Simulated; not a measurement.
# SrTa2C2: what a guessed cell relaxes into

The task: take a trial cell of SrTa2C2 to zero force and stress.

Method: DFT PBE, scalar-relativistic, plane waves, PAW.

2 further runs of the same task are left out: 1 that didn't finish, 1 set aside as unsound or not needed.

**1. Starting point**

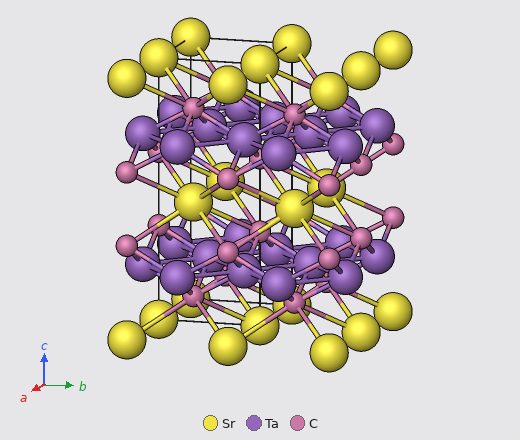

Start, viewed slightly off an axis; strontium yellow, tantalum purple, carbon pink. 2×2×1 cells are drawn. Atoms on the faces are drawn again on the opposite ones. The cell drawn here is the conventional one.

Coordinates:

```
Sr Ta C
1.0
    -1.97164    1.97164    4.96394
     1.97164   -1.97164    4.96394
     1.97164    1.97164   -4.96394
Sr Ta C
1 2 2
Cartesian
  0.0000 0.0000 0.0000
  0.0000 1.9716 2.4820
  1.9716 0.0000 2.4820
  0.0000 0.0000 3.5695
  0.0000 0.0000 6.3584
```

A structure generator made this guess: species swapped into a database cell of LaCo2As2 (I4/mmm, No. 139), with Sr on the La sites, Ta on the Co sites and C on the As sites. The dimensions are guesses.

**2. The guess as it stands, on a coarse mesh**

input.yaml

```yaml
crystal:
  lattice:
    - [-1.97163692, 1.97163692, 4.96394407]
    - [1.97163692, -1.97163692, 4.96394407]
    - [1.97163692, 1.97163692, -4.96394407]
  atoms:
    - { symbol: Sr, position: [0.0, 0.0, 0.0] }
    - { symbol: Ta, position: [0.75, 0.25, 0.5] }
    - { symbol: Ta, position: [0.25, 0.75, 0.5] }
    - { symbol: C, position: [0.35954362, 0.35954362, 0.0] }
    - { symbol: C, position: [0.64045638, 0.64045638, 0.0] }
basis:
  ecutwfc: 420
kpoints:
  mp_grid: { grid: [6, 6, 6] }
hamiltonian:
  xc: pbe
scf:
  occupations: { method: gaussian, width: 0.1 }
  lower_state_search: "off"
output:
  forces: true
  stress: true
  eigenvalues: true
```

On the command line:

```sh
$ dft run input.yaml --threads 1 --pin off --max-ram 2560MiB --backend cpu --events-out ev --progress --plain --runs-dir out
```

Standard output, shortened:

```text
Warning: RAYON_NUM_THREADS=1 ignored (pool sized by the plan → 1); use --threads N
[...]
Pseudopotentials: kind: paw
Pseudopotential: Sr, paw, valence charge 10, recommended cutoff 420 eV (normal), Sr.paw
Pseudopotential: Ta, paw, valence charge 13, recommended cutoff 420 eV (normal), Ta.paw
Pseudopotential: C, paw, valence charge 4, recommended cutoff 420 eV (normal), C.paw
Functional definition: PBE
[...]
Crystal: 5 atoms, lattice volume = 77.186 Å³
Basis set: ecut = 420 eV, 1517 PW (Γ), FFT grids on a1+a3, a2+a3, a3, exchange–correlation on 54×54×80 points (8 copies of the dense FFT grid, shifted against one another)
Bands: 27, of which v1, the nominal top of the filled ones, is band 22 counted from 1 (21 counted from 0)
Symmetry: 16 space group operations
Space group: I4/mmm (ITA 139), of the structure as read, at distance tolerance 4.3e-5 Å
k-points: 30 of 216
[...]
SCF iter   1: F=—  HF=-23908.489576 eV  |F-HF|=—  |Δ(HF+E_count)|=         —  Δρ=9.44e-3  dr2=9.03e-2  ethr=1.77e-3  ⟨swp⟩=7.8  Hψ=4418  notcnv=0
[...]
SCF iter   7: F=-23908.476539 eV  HF=-23908.476539 eV  |F-HF|=2.50e-8  |Δ(HF+E_count)|=   5.88e-8  Δρ=6.10e-6  dr2=6.52e-8  ethr=2.27e-10  ⟨swp⟩=8.4  Hψ=4097  notcnv=0
[...]
SCF converged after 7 iterations
Free energy (F): -23908.476539 eV
[...]
E sigma→0 (E₀):  -23908.469639 eV
Entropy (-TS):   -0.013801 eV (-2.760 meV/atom)
Fermi energy:    14.813993 eV
[...]
--- Forces (eV/Å), atoms counted from 1 ---
  atom   1  Sr     0.00000000     0.00000000     0.00000000
  atom   2  Ta     0.00000000     0.00000000     0.00000000
  atom   3  Ta     0.00000000     0.00000000     0.00000000
  atom   4  C      0.00000000     0.00000000    -1.41879473
  atom   5  C      0.00000000    -0.00000000     1.41879473
[...]
--- Stress (GPa, compression-positive) ---
       -0.156563       0.000000       0.000000
        0.000000      -0.156563      -0.000000
        0.000000      -0.000000      23.216999
  P = ⅓ Tr σ = 7.6346 GPa (76.346 kbar)
--- Band table (eV; the first three rows and the last of 30) ---
  k-point 0: bands = ["-52.9446", "-52.8013", "-20.2115", "-19.9418", "-19.9418", "-19.7295", "-19.4577", "-19.0262", "-19.0262", "-2.5458", "-2.2370", "-2.2370", "2.6179", "4.2357", "9.1914", "10.5825", "10.5825", "11.6643", "11.8046", "12.7747", "12.7747", "14.8823", "16.0085", [...]
[...]
```

Run time: 4.2 s. Hardware: 1 thread of Arm Neoverse V1, shared host; peak memory 0.35 GiB.

The probe gives pressure 7.6 GPa, largest force 1.42 eV/Å, gap on this mesh none (metal). A guess like this is first relaxed loosely on the coarse mesh.

**3. A loose first relaxation**

input.yaml: that of step 2 with these lines changed.

```diff
@@ -24 +24,6 @@
   eigenvalues: true
+relax:
+  adjacent_minimum: "off"
+  f_tol: 0.04
+  max_steps: 70
+  cell: { stress_tol: 0.4 }
```

On the command line:

```sh
$ dft run input.yaml --threads 1 --pin off --max-ram 2560MiB --backend cpu --events-out ev --progress --plain --runs-dir out
```

Standard output:

```text
Warning: RAYON_NUM_THREADS=1 ignored (pool sized by the plan → 1); use --threads N
basis.fft_grid_basis auto: the FFT boxes are laid along the combinations [[1, 0, 1], [0, 1, 1], [0, 0, 1]] of the cell's own vectors, 3.943, 3.943 and 5.693 Å long. The dense box has 27×27×40 points. Along the cell's own vectors, as sized, it would have 40×40×40, 2.19 times as many. Of the 16 symmetry operations that the crystal satisfies within crystal.symmetry.tolerance (time reversal apart; of a slab, those that keep its plane) the dense box along the cell's own vectors carries 16, and the one as laid loses 12 of those. basis.fft_grid_basis: typed keeps the cell's own vectors: state it where this run's energies or levels are differenced outside the engine with another run's, or held beside a run that keeps those vectors.
Engine: dft, aarch64-unknown-linux-gnu
[... 5 set-up lines as earlier in the session ...]
  parameter kappa = 0.804
  parameter beta = 0.06672455060314922
  exchange = pbe_x(kappa = kappa, mu = beta*pi^2/3)
  correlation = pbe_c(beta = beta)
Crystal: 5 atoms, lattice volume = 77.186 Å³
Basis set: ecut = 420 eV, 1517 PW (Γ), FFT grids on a1+a3, a2+a3, a3, exchange–correlation on 54×54×80 points (8 copies of the dense FFT grid, shifted against one another)
Bands: 27, of which v1, the nominal top of the filled ones, is band 22 counted from 1 (21 counted from 0)
[... 2 set-up lines as earlier in the session ...]
k-points: 30 of 216
Non-local potential: Sr, projectors of the file, l = 0: 3, l = 1: 2, l = 2: 2
Non-local potential: Ta, projectors of the file, l = 0: 3, l = 1: 2, l = 2: 2, l = 3: 1
Non-local potential: C, projectors of the file, l = 0: 2, l = 1: 2, l = 2: 1
PAW form: soft (Blöchl's): semilocal exchange-correlation on the pseudo side does not see the compensation charge
PAW one-centre angular grid: Sr, 110 points (default); XC on 64 Gauss nodes
PAW one-centre angular grid: Ta, 590 points (default); XC on 64 Gauss nodes
PAW one-centre angular grid: C, 110 points (default); XC on 64 Gauss nodes
Initial density: superposition of atomic densities (neutral atoms: chi_scale 0, normalization atom), corrected by the library's trained network
Initial wavefunctions: pseudopotential atomic-orbital guess
Functional: x = pbe(κ = 0.804, μ = 0.2195149727645171), c = pbe(β = 0.06672455060314922)
SCF iter   1: F=—  HF=-23908.489576 eV  |F-HF|=—  |Δ(HF+E_count)|=         —  Δρ=9.44e-3  dr2=9.03e-2  ethr=1.77e-3  ⟨swp⟩=7.8  Hψ=4418  notcnv=0
preconditioner: auto → Kerker (q_TF=auto, 2.484 Å⁻¹)  [metal: Δε(μ)=0.037 eV  Ē_g=9.096 eV  σ=0.100 eV  W_gap=0.20  n_scr=22 (ndim 8)  ℏωp=21.6 eV  f_vac=0.000  D(μ)=2.94/eV (n_scr^D=32)]
SCF iter   2: F=—  HF=-23908.478139 eV  |F-HF|=—  |Δ(HF+E_count)|=   1.14e-2  Δρ=4.34e-3  dr2=1.34e-2  ethr=2.05e-4  ⟨swp⟩=1.8  Hψ=1143  notcnv=0
SCF iter   3: F=—  HF=-23908.476765 eV  |F-HF|=—  |Δ(HF+E_count)|=   1.37e-3  Δρ=1.56e-3  dr2=2.16e-3  ethr=3.04e-5  ⟨swp⟩=1.9  Hψ=892  notcnv=0
SCF iter   4: F=—  HF=-23908.476531 eV  |F-HF|=—  |Δ(HF+E_count)|=   2.34e-4  Δρ=3.01e-4  dr2=7.05e-5  ethr=4.92e-6  ⟨swp⟩=2.1  Hψ=1048  notcnv=0
SCF iter   5: F=—  HF=-23908.476539 eV  |F-HF|=—  |Δ(HF+E_count)|=   8.10e-6  Δρ=8.35e-5  dr2=5.74e-6  ethr=1.60e-7  ⟨swp⟩=2.0  Hψ=1336  notcnv=0
SCF iter   6: F=—  HF=-23908.476539 eV  |F-HF|=—  |Δ(HF+E_count)|=   4.78e-8  Δρ=2.03e-5  dr2=4.11e-7  ethr=1.30e-8  ⟨swp⟩=2.0  Hψ=1098  notcnv=0
SCF iter   7: F=-23908.476539 eV  HF=-23908.476539 eV  |F-HF|=2.50e-8  |Δ(HF+E_count)|=   5.87e-8  Δρ=6.10e-6  dr2=6.52e-8  ethr=2.27e-10  ⟨swp⟩=8.4  Hψ=4096  notcnv=0
SCF 1 converged in 7 iterations: F = -23908.476539 eV  dr2 = 6.52e-8
relax step   1: F+E_penalty+E_count = -23908.47653943 eV  Δ(F+E_penalty+E_count) = +0.000e0 eV  max|allowed force component| = 1.419e0 eV/Å  Δτ_max = 0.0000 Å  P = +7.635 GPa  Ω = 77.186 Å³  (7 SCF iters, dr2 threshold 1.00e-7 eV, accepted)
Crystal: 5 atoms, lattice volume = 81.112 Å³
Basis set: ecut = 420 eV, 1597 PW (Γ), FFT grids on a1+a3, a2+a3, a3, exchange–correlation on 54×54×80 points (8 copies of the dense FFT grid, shifted against one another)
Initial density: handed on by an earlier stage of this run
Initial wavefunctions: those handed on with the density
iter 1 solved again at ethr=5.86e-5 eV; its pass at ethr=3.10e-3 eV (dr2=2.58e-2 eV) is discarded
SCF iter   1: F=—  HF=-23909.166977 eV  |F-HF|=—  |Δ(HF+E_count)|=         —  Δρ=8.19e-3  dr2=2.63e-2  ethr=5.86e-5  ⟨swp⟩=1.7  Hψ=5205  notcnv=0
preconditioner: auto → Kerker (q_TF=auto, 2.464 Å⁻¹)  [metal: Δε(μ)=0.021 eV  Ē_g=9.192 eV  σ=0.100 eV  W_gap=0.12  n_scr=24 (ndim 8)  ℏωp=21.0 eV  f_vac=0.000  D(μ)=2.17/eV (n_scr^D=10)]
SCF iter   2: F=—  HF=-23909.165813 eV  |F-HF|=—  |Δ(HF+E_count)|=   1.16e-3  Δρ=4.57e-3  dr2=8.34e-3  ethr=5.86e-5  ⟨swp⟩=1.0  Hψ=810  notcnv=0
SCF iter   3: F=—  HF=-23909.165426 eV  |F-HF|=—  |Δ(HF+E_count)|=   3.87e-4  Δρ=5.79e-4  dr2=4.58e-4  ethr=1.90e-5  ⟨swp⟩=2.0  Hψ=1078  notcnv=0
SCF iter   4: F=—  HF=-23909.165331 eV  |F-HF|=—  |Δ(HF+E_count)|=   9.48e-5  Δρ=2.45e-4  dr2=6.05e-5  ethr=1.04e-6  ⟨swp⟩=2.0  Hψ=1071  notcnv=0
SCF iter   5: F=—  HF=-23909.165329 eV  |F-HF|=—  |Δ(HF+E_count)|=   2.23e-6  Δρ=6.56e-5  dr2=6.69e-6  ethr=1.37e-7  ⟨swp⟩=2.0  Hψ=1092  notcnv=0
SCF iter   6: F=-23909.165329 eV  HF=-23909.165329 eV  |F-HF|=3.28e-8  |Δ(HF+E_count)|=   3.90e-7  Δρ=1.83e-5  dr2=4.58e-7  ethr=1.14e-9  ⟨swp⟩=5.7  Hψ=4317  notcnv=0
SCF 2 converged in 6 iterations: F = -23909.165329 eV  dr2 = 4.58e-7
relax step   2: F+E_penalty+E_count = -23909.16532914 eV  Δ(F+E_penalty+E_count) = -6.888e-1 eV  max|allowed force component| = 1.148e0 eV/Å  Δτ_max = 0.0897 Å  P = +4.881 GPa  Ω = 81.112 Å³  energy of the carried Pulay correction = -3.751e-3 eV  (6 SCF iters, dr2 threshold 5.00e-7 eV, accepted)
Crystal: 5 atoms, lattice volume = 85.011 Å³
Basis set: ecut = 420 eV, 1663 PW (Γ), FFT grids on a1+a3, a2+a3, a3, exchange–correlation on 54×54×80 points (8 copies of the dense FFT grid, shifted against one another)
iter 1 solved again at ethr=1.75e-4 eV; its pass at ethr=3.10e-3 eV (dr2=7.68e-2 eV) is discarded
SCF iter   1: F=—  HF=-23909.698515 eV  |F-HF|=—  |Δ(HF+E_count)|=         —  Δρ=1.28e-2  dr2=7.73e-2  ethr=1.75e-4  ⟨swp⟩=1.4  Hψ=5103  notcnv=0
preconditioner: auto → Kerker (q_TF=auto, 2.445 Å⁻¹)  [metal: Δε(μ)=0.031 eV  Ē_g=9.318 eV  σ=0.100 eV  W_gap=0.17  n_scr=24 (ndim 8)  ℏωp=20.5 eV  f_vac=0.000  D(μ)=3.23/eV (n_scr^D=32)]
SCF iter   2: F=—  HF=-23909.691071 eV  |F-HF|=—  |Δ(HF+E_count)|=   7.44e-3  Δρ=6.95e-3  dr2=2.35e-2  ethr=1.75e-4  ⟨swp⟩=1.0  Hψ=810  notcnv=0
SCF iter   3: F=—  HF=-23909.689068 eV  |F-HF|=—  |Δ(HF+E_count)|=   2.00e-3  Δρ=6.76e-4  dr2=3.50e-4  ethr=5.34e-5  ⟨swp⟩=2.0  Hψ=1098  notcnv=0
SCF iter   4: F=—  HF=-23909.689127 eV  |F-HF|=—  |Δ(HF+E_count)|=   5.91e-5  Δρ=2.24e-4  dr2=5.17e-5  ethr=7.96e-7  ⟨swp⟩=2.0  Hψ=1121  notcnv=0
SCF iter   5: F=—  HF=-23909.689126 eV  |F-HF|=—  |Δ(HF+E_count)|=   1.50e-6  Δρ=6.67e-5  dr2=6.87e-6  ethr=1.17e-7  ⟨swp⟩=2.0  Hψ=1138  notcnv=0
SCF iter   6: F=—  HF=-23909.689126 eV  |F-HF|=—  |Δ(HF+E_count)|=   7.43e-7  Δρ=2.13e-5  dr2=7.18e-7  ethr=1.56e-8  ⟨swp⟩=2.0  Hψ=1078  notcnv=0
SCF iter   7: F=-23909.689126 eV  HF=-23909.689126 eV  |F-HF|=7.59e-9  |Δ(HF+E_count)|=   7.04e-8  Δρ=5.03e-6  dr2=5.28e-8  ethr=1.14e-9  ⟨swp⟩=6.8  Hψ=3732  notcnv=0
SCF 3 converged in 7 iterations: F = -23909.689126 eV  dr2 = 5.28e-8
relax step   3: F+E_penalty+E_count = -23909.68912632 eV  Δ(F+E_penalty+E_count) = -5.238e-1 eV  max|allowed force component| = 3.606e-1 eV/Å  Δτ_max = 0.1292 Å  P = +5.617 GPa  Ω = 85.011 Å³  energy of the carried Pulay correction = -7.299e-3 eV  (7 SCF iters, dr2 threshold 5.00e-7 eV, accepted)
[... 12 lines left out ...]
relax step   4: F+E_penalty+E_count = -23909.97737919 eV  Δ(F+E_penalty+E_count) = -2.883e-1 eV  max|allowed force component| = 5.429e-1 eV/Å  Δτ_max = 0.1043 Å  P = +1.619 GPa  Ω = 91.211 Å³  energy of the carried Pulay correction = -1.260e-2 eV  (7 SCF iters, dr2 threshold 5.00e-7 eV, accepted)
[... 12 lines left out ...]
relax step   5: F+E_penalty+E_count = -23910.20604307 eV  Δ(F+E_penalty+E_count) = -2.287e-1 eV  max|allowed force component| = 2.672e-1 eV/Å  Δτ_max = 0.1929 Å  P = +0.315 GPa  Ω = 98.661 Å³  energy of the carried Pulay correction = -1.849e-2 eV  (7 SCF iters, dr2 threshold 5.00e-7 eV, accepted)
[... 13 lines left out ...]
relax step   6: F+E_penalty+E_count = -23910.17169587 eV  Δ(F+E_penalty+E_count) = +3.435e-2 eV  max|allowed force component| = 6.529e-2 eV/Å  Δτ_max = 0.1875 Å  P = -3.009 GPa  Ω = 105.855 Å³  energy of the carried Pulay correction = -2.373e-2 eV  (7 SCF iters, dr2 threshold 5.00e-7 eV, rejected (line search))
[... 13 lines left out ...]
relax step   7: F+E_penalty+E_count = -23910.23638774 eV  Δ(F+E_penalty+E_count) = -3.034e-2 eV  max|allowed force component| = 3.418e-2 eV/Å  Δτ_max = 0.0937 Å  P = -0.024 GPa  Ω = 101.044 Å³  energy of the carried Pulay correction = -2.027e-2 eV  (8 SCF iters, accepted)
[... 11 lines left out ...]
relax step   8: F+E_penalty+E_count = -23910.31334948 eV  Δ(F+E_penalty+E_count) = -7.696e-2 eV  max|allowed force component| = 2.997e-2 eV/Å  Δτ_max = 0.0000 Å  P = +0.677 GPa  Ω = 101.044 Å³  stress off target by 8.85e-1 GPa  SCF on the basis re-selected at this cell (its energy is not comparable with the rows above)  (6 SCF iters)
[... 11 lines left out ...]
relax step   9: F+E_penalty+E_count = -23910.31537516 eV  Δ(F+E_penalty+E_count) = -2.026e-3 eV  max|allowed force component| = 5.406e-3 eV/Å  Δτ_max = 0.0021 Å  P = +0.021 GPa  Ω = 102.058 Å³  energy of the carried Pulay correction = -7.674e-4 eV  (5 SCF iters, dr2 threshold 5.00e-7 eV, accepted)
iter 1 solved again at ethr=6.72e-7 eV; its pass at ethr=3.10e-3 eV (dr2=2.96e-4 eV) is discarded
SCF iter   1: F=—  HF=-23910.315957 eV  |F-HF|=—  |Δ(HF+E_count)|=         —  Δρ=7.84e-5  dr2=2.82e-7  ethr=6.72e-7  ⟨swp⟩=3.3  Hψ=6512  notcnv=0
eigensolver tolerance schedule: the retry pair's looser diagonalisation over-reported the residual by 1048.19 of it (diagonalisation noise at 0.29 of the residual, at the tolerance the schedule requests for it); recorded, not acted on — ethr = c·dr2/N_el stays at c = 1.0e-1
preconditioner: auto → LDOS  [metal: Δε(μ)=0.017 eV  Ē_g=9.293 eV  σ=0.100 eV  W_gap=0.09  n_scr=24 (ndim 8)  ℏωp=18.7 eV  f_vac=0.031  D(μ)=4.22/eV (n_scr^D=32)  β→1.0]
SCF iter   2: F=—  HF=-23910.316099 eV  |F-HF|=—  |Δ(HF+E_count)|=   1.42e-4  Δρ=6.67e-6  dr2=6.10e-8  ethr=6.41e-10  ⟨swp⟩=3.2  Hψ=1746  notcnv=0
SCF iter   3: F=—  HF=-23910.316099 eV  |F-HF|=—  |Δ(HF+E_count)|=   1.50e-8  Δρ=1.94e-6  dr2=7.84e-9  ethr=1.39e-10  ⟨swp⟩=2.0  Hψ=1087  notcnv=0
SCF iter   4: F=-23910.316099 eV  HF=-23910.316099 eV  |F-HF|=5.78e-10  |Δ(HF+E_count)|=   6.08e-9  Δρ=7.27e-7  dr2=1.11e-9  ethr=7.27e-12  ⟨swp⟩=7.4  Hψ=3658  notcnv=0
SCF 10 converged in 4 iterations: F = -23910.316099 eV  dr2 = 1.11e-9
relax step  10: F+E_penalty+E_count = -23910.31609880 eV  Δ(F+E_penalty+E_count) = -7.236e-4 eV  max|allowed force component| = 5.379e-3 eV/Å  Δτ_max = 0.0000 Å  P = +0.021 GPa  Ω = 102.058 Å³  stress off target by 9.74e-2 GPa  SCF on the basis re-selected at this cell (its energy is not comparable with the rows above)  (4 SCF iters)
basis re-selected at this cell: Δ(F+E_penalty+E_count) = -7.236e-4 eV, ΔP = +0.000 GPa vs the last step (what re-selecting the basis moved, of the pressure what is left beyond the Pulay correction that the steps carried, after the strain that the cell walked since its last selection, with what the two solves' SCF thresholds leave and, on support functions, any second-order correction that the steps lacked; it is no measure of the basis error at this ecutwfc). This SCF's stress stands 9.74e-2 GPa from its target on what of the cell is left free (relax.cell.stress_tol is 4.00e-1 GPa) and its largest allowed force component is 5.38e-3 eV/Å (relax.f_tol is 4.00e-2 eV/Å): within both
SCF converged after 4 iterations
Free energy (F): -23910.316099 eV
Harris-Foulkes:  -23910.316099 eV  (|F-HF|=5.78e-10)
Internal energy: -23910.295011 eV  (E = F + TS)
E sigma→0 (E₀):  -23910.305555 eV
Entropy (-TS):   -0.021088 eV (-4.218 meV/atom)
Fermi energy:    10.758035 eV
--- Per-component energies (eV) ---
  E_band       = -481.336289
  E_kinetic    = 1148.698445
  E_local      = -3376.940672  (includes V_loc(G=0)·N_el)
  E_nonlocal   = 285.963789
  E_hartree    = 1213.491010
  E_xc         = -704.208578
  E_vxc        = -686.264814  (∫ρ·V_xc dr)
  E_paw        = -19686.077200  (= ΣΔE_a)
  E_vpaw       = -279.776213  (= ΣTr[D̂ρ^β])
  E_aug_tail   = 0.000283  (compensation charges beyond the density's cutoff)
  E_ewald      = -2791.222089
  E_smearing   = -0.021088  (= −TS)
  E_closure    = 0.000000  (closes the sum)
  Σ components = -23910.316099   (vs F -23910.316099, Δ=0.00e0)
--- Forces (eV/Å), atoms counted from 1 ---
  atom   1  Sr     0.00000000     0.00000000     0.00000000
  atom   2  Ta    -0.00000000     0.00000000     0.00000000
  atom   3  Ta     0.00000000     0.00000000     0.00000000
  atom   4  C      0.00000000    -0.00000000    -0.00537901
  atom   5  C      0.00000000     0.00000000     0.00537901
  max |Σ_I F_I| component: 1.73e-18 eV/Å
--- Stress (GPa, compression-positive) ---
       -0.016506      -0.000000       0.000000
       -0.000000      -0.016506       0.000000
        0.000000       0.000000       0.097391
  P = ⅓ Tr σ = 0.0215 GPa (0.215 kbar)
--- Band table (eV; the first three rows and the last of 30) ---
  k-point 0: bands = ["-57.0016", "-56.9271", "-25.3487", "-23.8774", "-23.8774", "-23.6353", "-23.4876", "-23.2910", "-23.2910", "-7.3489", "-7.3200", "-7.3200", "-1.5833", "-0.3400", "6.8788", "7.3129", "7.7071", "7.7071", "8.1781", "8.6255", "8.6255", "10.3478", "11.9710", "11.9741", "12.6306", "12.9411", "12.9411"]
  k-point 1: bands = ["-56.9922", "-56.9363", "-25.3455", "-23.9085", "-23.7160", "-23.6164", "-23.5058", "-23.4758", "-23.2699", "-7.3541", "-7.3499", "-7.3421", "-1.0067", "0.0367", "6.3790", "7.0088", "7.4049", "7.5075", "7.7730", "8.6445", "8.6635", "11.3464", "11.4515", "11.8894", "12.3343", "12.3420", "13.0967"]
  k-point 2: bands = ["-56.9735", "-56.9548", "-25.3392", "-23.9697", "-23.8294", "-23.5785", "-23.5418", "-23.3809", "-23.2277", "-7.4157", "-7.4091", "-7.3289", "0.3503", "0.8671", "5.1181", "5.3054", "6.7307", "7.3675", "7.5988", "8.1551", "9.1811", "10.4924", "11.6854", "11.7661", "12.5899", "13.2354", "13.4232"]
  k-point 29: bands = ["-57.0016", "-56.9270", "-25.3507", "-23.8774", "-23.8774", "-23.6323", "-23.4875", "-23.2910", "-23.2910", "-7.3717", "-7.3187", "-7.3187", "-1.4920", "-0.3588", "6.3081", "7.6155", "7.6155", "7.8354", "8.1870", "8.6520", "8.6520", "10.5309", "11.4473", "11.4976", "13.4438", "13.4438", "13.6648"]
--- Relaxed structure (8 steps of the walk, 7 accepted, 2 SCFs on fresh bases) ---
  F+E_penalty+E_count = -23910.31609880 eV   max|allowed force component| = 5.379e-3 eV/Å   (the final SCF, on the basis selected at the relaxed cell)
  cell:  # Å, volume = 102.0580 Å³
    - [-2.0831270164795743, 2.0831270164795743, 5.879707162629874]
    - [2.0831270164795743, -2.0831270164795743, 5.879707162629874]
    - [2.0831270164795743, 2.0831270164795743, -5.879707162629874]
  atoms:
    - { symbol: Sr, position: [5.591436008187924e-19, 5.591436008187922e-19, -2.00400266978767e-34] }
    - { symbol: Ta, position: [0.75, 0.24999999999999997, 0.5] }
    - { symbol: Ta, position: [0.24999999999999997, 0.75, 0.5] }
    - { symbol: C, position: [0.2978936095260731, 0.2978936095260731, 8.492617003487368e-34] }
    - { symbol: C, position: [0.7021063904739269, 0.7021063904739269, 7.518875607565046e-34] }
```

Wall time 53 s (1 thread of Arm Neoverse V1, shared host); peak memory 0.4 GiB.

Step by step:

```csv
step,energy from step 1 (eV/cell),largest force component (eV/Å),pressure (GPa),volume (Å³)
1,0.0000,1.4188,7.63,77.19
2,-0.6888,1.1476,4.88,81.11
3,-1.2126,0.3606,5.62,85.01
4,-1.5008,0.5429,1.62,91.21
5,-1.7295,0.2672,0.32,98.66
6,-1.6952,0.0653,-3.01,105.86
7,-1.7598,0.0342,-0.02,101.04
8,-1.8368,0.0300,0.68,101.04
9,-1.8388,0.0054,0.02,102.06
10,-1.8396,0.0054,0.02,102.06
```

Step 1 is the start. Steps 8, 10 each repeat the geometry before them on a plane-wave basis chosen anew, so the energy can jump there without any move. Step 6 was tried and not accepted.

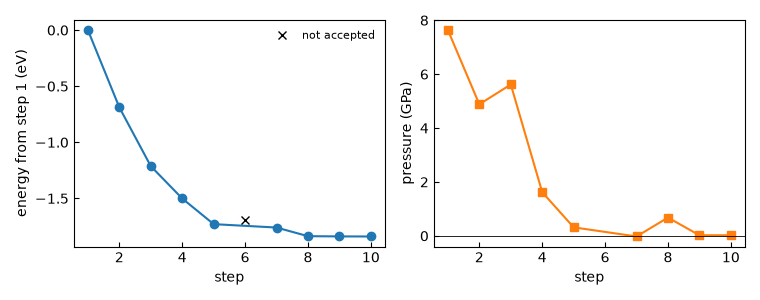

Energy and pressure along the relaxation.

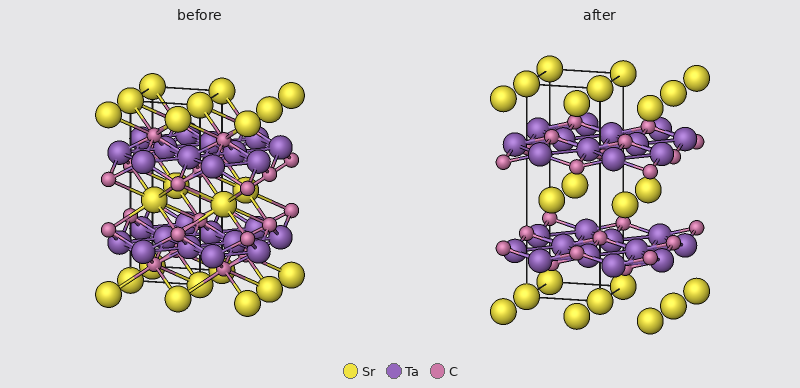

Before and after, at one scale.

Lengths and angles in the start's conventional setting:

|  | before | after | change |
| --- | --- | --- | --- |
| a (Å) | 3.943 | 4.166 | +5.7 % |
| b (Å) | 3.943 | 4.166 | +5.7 % |
| c (Å) | 9.928 | 11.759 | +18.4 % |
| volume (Å³/atom) | 15.44 | 20.41 | +32.2 % |
| shortest distance (Å) | 2.252 | 2.158 | -4.2 % |
| space group (0.01 Å) | I4/mmm | I4/mmm | same |

Forces and stress were held to the start's 16 operations: a distortion of lower symmetry was not tested.

(Part 1 of 2 ends here.)
